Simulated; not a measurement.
## CsPb2Br5 (I4/mcm): spin-orbit coupling beyond the local functionals

How far does spin-orbit coupling move the gap of CsPb2Br5 (I4/mcm)?

Main program and level: unnamed code; density functionals with and without spin-orbit coupling, plane waves, PAW.

**What was measured.**

- Gap 3.54 eV: optical absorption edge; solid-state electronic absorption; powder (mechanochemically ground polycrystals) (“Soft crystal lattice and large anharmonicity facilitate the self-trapped excitonic emission in ultrathin 2D nanoplates of RbPb2Br5”, 2022, pmc:9430307).

Report form: the programs' logs are mostly left out.

## (1) The structure

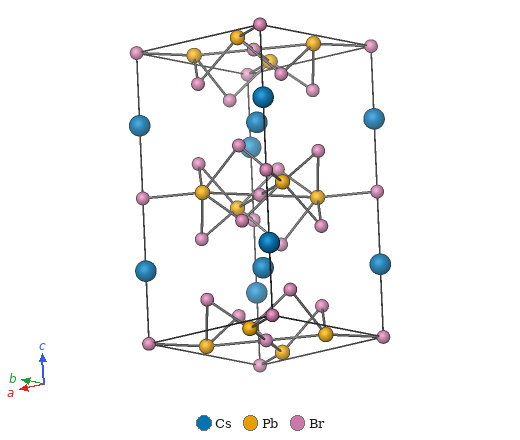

Start, viewed from a free direction; caesium blue, lead orange, bromine pink. This picture shows the conventional cell, with its axes. Some periodic images of atoms are drawn too.

Geometry: measured lattice cell, ions relaxed with r2SCAN; the structure entry is the Materials Project's. The runs that relaxed it are not among those shown. Spin-orbit coupling is left out unless a step names it. The default PAW set here is soft_2. Its files were made with PBE.

## (2) HSE06, 2×2×2 mesh

This step: DFT, HSE06, plane waves, PAW.

The input, input.yaml:

```yaml
crystal:
  lattice:
    - [-4.2425, 4.2425, 7.60715]
    - [4.2425, -4.2425, 7.60715]
    - [4.2425, 4.2425, -7.60715]
  atoms:
    - { symbol: Cs, position: [0.75, 0.75, 0.0] }
    - { symbol: Cs, position: [0.25, 0.25, 0.0] }
    - { symbol: Pb, position: [0.6670882456, 0.8329117544, 0.5] }
    - { symbol: Pb, position: [0.3329117544, 0.1670882456, 0.5] }
    - { symbol: Pb, position: [0.8329117544, 0.3329117544, 0.1658235089] }
    - { symbol: Pb, position: [0.1670882456, 0.6670882456, 0.8341764911] }
    - { symbol: Br, position: [0.5, 0.5, 0.0] }
    - { symbol: Br, position: [0.0, 0.0, 0.0] }
    - { symbol: Br, position: [0.7172555385, 0.5240738555, 0.5] }
    - { symbol: Br, position: [0.2827444615, 0.4759261445, 0.5] }
    - { symbol: Br, position: [0.0240738555, 0.2172555385, 0.5] }
    - { symbol: Br, position: [0.9759261445, 0.7827444615, 0.5] }
    - { symbol: Br, position: [0.5240738555, 0.0240738555, 0.8068183171] }
    - { symbol: Br, position: [0.4759261445, 0.9759261445, 0.1931816829] }
    - { symbol: Br, position: [0.2172555385, 0.7172555385, 0.1931816829] }
    - { symbol: Br, position: [0.7827444615, 0.2827444615, 0.8068183171] }
kpoints:
  mp_grid: { grid: [2, 2, 2] }
  band_path:
    path:
      - [0.0, 0.0, 0.0]
      - [0.0, 0.0, 0.5]
      - [0.25, 0.25, 0.25]
      - [0.0, 0.5, 0.0]
      - [0.5, 0.5, -0.5]
      - [0.32775705, 0.67224295, -0.32775705]
      - [-0.32775705, 0.32775705, 0.32775705]
      - [-0.15551409, 0.15551409, 0.5]
      - [-0.26220564, 0.26220564, 0.26220564]
      - [0.5, 0.5, -0.431102818]
    npoints: 1
hamiltonian:
  xc: hse06
scf:
  occupations: { method: fixed }
  n_extra_bands: 9
output:
  eigenvalues: true
```

Run with:

```console
$ dft run input.yaml --threads 3 --pin off --max-ram 92160MiB --backend cuda --events-out ev --progress --plain --runs-dir out --devices 1 --max-vram 13GiB
```

It took 52 s on 1 × NVIDIA H100 80GB HBM3 (shared by 6 runs) with 3 threads of AMD EPYC 7R13 (Zen 3), shared host; peak memory 1.7 GiB; 1.7 min of CPU time.

Numbers from this step:

- gap: 3.882 eV
- valence top at: k = (-0.262, 0.262, 0.262)
- conduction bottom at: M
- least direct gap: 4.131 eV
- exact-exchange fraction: 0.25

The gap is indirect, with the least direct gap 0.25 eV higher.

## (3) HSE06+SOC, 2×2×2 mesh

Spin-orbit coupling can split or shift the edges; a non-collinear run measures by how much.

This step: DFT, HSE06 with spin-orbit coupling, plane waves, PAW.

Edit input.yaml of step 2 so:

```diff
@@ -41,3 +41,6 @@
   occupations: { method: fixed }
-  n_extra_bands: 9
+  n_extra_bands: 18
+magnetization:
+  noncollinear: true
+  spin_orbit: true
 output:
```

Run time: 4.7 min. Hardware: 1 × NVIDIA H100 80GB HBM3 (shared by 6 runs) with 3 threads; peak memory 3.6 GiB.

This step gave:

| Property | Result |
| --- | --- |
| gap | 3.290 eV |
| valence top at | k = (-0.262, 0.262, 0.262) |
| conduction bottom at | M |
| least direct gap | 3.500 eV |
| exact-exchange fraction | 0.25 |

The gap stands −0.59 eV against HSE06.

## (4) Together

Times are wall times on 1 × NVIDIA H100 80GB HBM3 (shared by 6 runs) with 3 threads of AMD EPYC 7R13 (Zen 3), shared host, good to a factor of about two.

| level | gap (eV) | with coupling (eV) | change (eV) | time | with coupling |
| --- | --- | --- | --- | --- | --- |
| HSE06 | 3.88 | 3.29 | −0.59 | 52 s | 4.7 min |

## (5) Results

- HSE06: 3.88 eV
- HSE06+SOC: 3.29 eV

In words: Spin-orbit coupling changes the gap by −0.59 eV and the least direct gap by −0.63 eV. Against experiment, by HSE06+SOC: the gap of 3.29 eV lies −0.25 eV from the measured 3.54 eV (electronic, 2022). The lattice is static and excitons are left out.

[Paths, hosts, dates, memory and timing lines, banners, echoed tables and standing remarks are left out of the program output.]

[Logs are printed without paths, hosts, clocks, repeated set-up lines and the standing remarks that a program may print on its own settings, such as how far it seeks lower states.]

[Runs of the session that timed out or met a known fault of the program may be left out.]

[Cells called generated may have been cut or substituted from an entry of the Crystallography Open Database or the Materials Project.]

[Hosts, paths, dates, database ids (printed as entryN), source tags and the programs' standing remarks are cut or masked in the printed files.]
